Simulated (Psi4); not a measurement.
# TPSS/def2-SVP run of C4H5N (pyrrole)

Aim: the energy change on altering one bond length of C4H5N (pyrrole) at TPSS/def2-SVP, from 2 runs. 

The calculation is run with Psi4 1.11.

**Measured values to compare with.**

From NIST CCCBDB, for the gas: dipole moment 1.84 D.

The session ends by setting its results against them.

## 1. Starting point

The species is C4H5N (10 atoms), typed as a singlet with charge 0. SMILES: `c1cc[nH]c1`. The shape is that of a PBE0-D4/def2-TZVP optimisation.

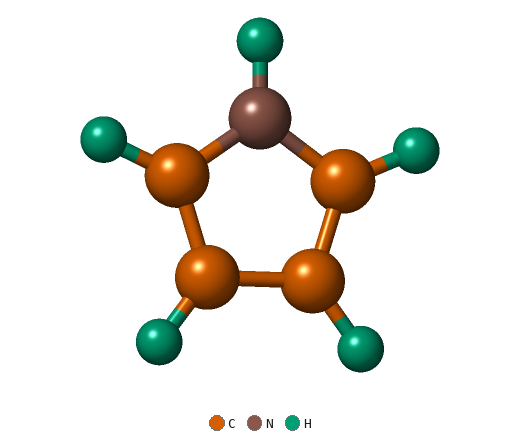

The structure, seen from a chosen angle (carbon orange, nitrogen brown, hydrogen teal).

## 2. The energy at TPSS/def2-SVP

Input file job.py:

```python
import psi4

psi4.set_memory('1600 MB')
psi4.set_num_threads(1)
psi4.core.set_output_file('run.log', False)

m = psi4.geometry("""
0 1
C      0.384600     0.594100    -0.956400
C      0.750200    -0.724400    -0.589800
C      0.090300    -1.022300     0.574600
N     -0.655400     0.066100     0.918400
C     -0.486100     1.056300    -0.003400
H      0.721300     1.143400    -1.821400
H      1.421500    -1.381800    -1.119400
H      0.092400    -1.914300     1.179700
H     -1.241900     0.129000     1.729700
H     -0.993800     2.002600     0.090700
units angstrom
symmetry c1
""")

psi4.set_options({
    'reference': 'rks',
    'puream': True,
    'e_convergence': 1e-09,
    'd_convergence': 1e-08,
    'scf_type': 'pk',
    'dft_radial_points': 99,
    'dft_spherical_points': 590,
})

result, w = psi4.energy('tpss/def2-SVP', return_wfn=True)
psi4.oeprop(w, 'MAYER_INDICES', 'QUADRUPOLE', 'WIBERG_LOWDIN_INDICES', title='TPSS')
print(f'total energy {result:.8f} hartree = {result * 27.211386:.5f} eV')
```

Run with:

```console
$ python job.py
```

run.log (excerpt; [...] marks lines left out):

```text
[...]
  Running in c1 symmetry.
[...]
  Nuclear repulsion =  161.734864063550646
[...]
  Multiplicity = 1
[...]
  Nalpha       = 18
  Nbeta        = 18
[...]
    Number of basis functions: 95
[...]
   @RKS iter   1:  -209.63351490847290    2.74659e-01   8.99706e-03 ADIIS/DIIS
[...]
   @RKS iter  11:  -210.06139612937858    1.98952e-13   5.45200e-09 DIIS
[...]
```

The script printed:

```text
total energy -210.06139613 hartree = -5716.06173 eV
```

Run time: 49 s. Hardware: 1 thread of Intel Xeon Platinum 8488C (Sapphire Rapids), shared host; peak memory 0.86 GiB.

## 3. The distorted shape: energy and gradient at TPSS/def2-SVP

Input file job.inp:

```
memory 1600 MB

molecule {
  C
  C 1 R2
  C 2 R3 1 A3
  N 3 R4 2 A4 1 D4
  C 4 R5 3 A5 2 D5
  H 1 R6 5 A6 4 D6
  H 2 R7 3 A7 4 D7
  H 3 R8 4 A8 5 D8
  H 4 R9 5 A9 1 D9
  H 5 R10 4 A10 9 D10

  R2 = 1.41651
  R3 = 1.371145
  A3 = 107.32524
  R4 = 1.363408
  A4 = 107.69373
  D4 = 0.00446
  R5 = 1.363405
  A5 = 109.96059
  D5 = -0.00479
  R6 = 2.3729
  A6 = 125.73118
  D6 = 179.99894
  R7 = 1.078561
  A7 = 125.74005
  D7 = -179.99338
  R8 = 1.077875
  A8 = 121.34147
  D8 = -179.99619
  R9 = 1.003068
  A9 = 125.02304
  D9 = -179.99835
  R10 = 1.078006
  A10 = 121.33482
  D10 = -0.00113
  units angstrom
  symmetry c1
  no_reorient
  no_com
}

set basis def2-SVP
set puream true
set e_convergence 1e-09
set d_convergence 1e-08
set scf_type pk
set dft_radial_points 99
set dft_spherical_points 590

result, w = gradient("tpss", return_wfn=True)
oeprop(w, "MULLIKEN_CHARGES", "MAYER_INDICES", "QUADRUPOLE")
```

Run with:

```console
$ psi4 -i job.inp -o job.out -n 1
```

job.out (excerpt; [...] marks lines left out):

```text
[...]
  Running in c1 symmetry.
[...]
  Nuclear repulsion =  158.383355737247399
[...]
  Multiplicity = 1
[...]
  Nalpha       = 18
  Nbeta        = 18
[...]
   @RKS iter   2:  -206.43163319331225    2.68750e+00   2.20910e-02 DIIS/ADIIS
[...]
   @RKS iter  14:  -209.87835863921228   -1.63129e-08   2.05401e-07 DIIS
[...]
  Mulliken Charges: (a.u.)
   Center  Symbol    Alpha    Beta     Spin     Total
       1     C     3.00361  3.00361  0.00000 -0.00722
       2     C     3.04568  3.04568  0.00000 -0.09136
       3     C     2.97285  2.97285  0.00000  0.05431
[... 6 lines of this table left out ...]
      10     H     0.49060  0.49060  0.00000  0.01881
   Total alpha = 18.00000, Total beta = 18.00000, Total charge = -0.00000
  Mayer Bond Indices:
[...]
```

Wall time 70 s (1 thread of Intel Xeon Platinum 8488C (Sapphire Rapids), shared host); peak memory 0.85 GiB.

## 4. What came out

At TPSS/def2-SVP:

| quantity | value |
| --- | --- |
| first shape: total energy | -210.06140 Eh |
| first shape: dipole moment | 2.02 D |
| first shape: HOMO energy | -4.95 eV |
| first shape: LUMO energy | 0.54 eV |
| first shape: HOMO–LUMO gap | 5.48 eV |
| distorted shape: total energy | -209.87836 Eh |
| distorted shape: dipole moment | 3.36 D |
| distorted shape: HOMO energy | -5.37 eV |
| distorted shape: LUMO energy | -3.88 eV |
| distorted shape: HOMO–LUMO gap | 1.49 eV |
| distorted shape: largest force on an atom | 2.716 eV/Å |
| energy change with the C1–H6 bond stretched from 1.079 to 2.373 Å | 4.981 eV |

**Reading.** One bond (distorted shape) is far stretched, which a spin-restricted single reference describes badly; a broken-symmetry solution may lie lower. With the C1–H6 bond stretched from 1.079 to 2.373 Å the energy rises by 4.98 eV (481 kJ/mol). The first shape isn't relaxed at this level, so the change isn't measured from a minimum. A restricted reference can't describe the breaking bond well at this length. The measured dipole moment is 1.84 D (NIST CCCBDB); the computed value is 0.18 D (10 %) too high.
